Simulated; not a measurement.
# MnIn₂Te₄: which moments are parallel?

MnIn₂Te₄, tetragonal, space group I4̄2m (No. 121). Collinear spins, PBE. Arrows show the moments; their direction in space is only a way to draw them. Other atoms are drawn small. Thin lines mark a cell that repeats in the calculation.

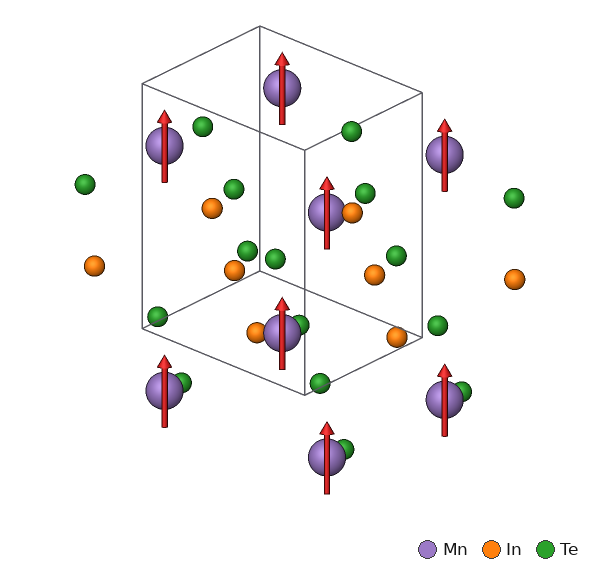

The Mn atoms carry 4.22 μB each, as the program attributes them to the atoms. The cell that ran holds one such atom, so the moments of all Mn atoms are parallel by construction. Whether this order is the lowest in energy takes runs of other orders to tell.

Measured cost: 34 s on 4 threads of Arm Neoverse V1, shared host (SCF, PBE, spin-polarised, MnIn2Te4, 7 atoms, k-mesh 6×6×6, cutoff 420 eV).
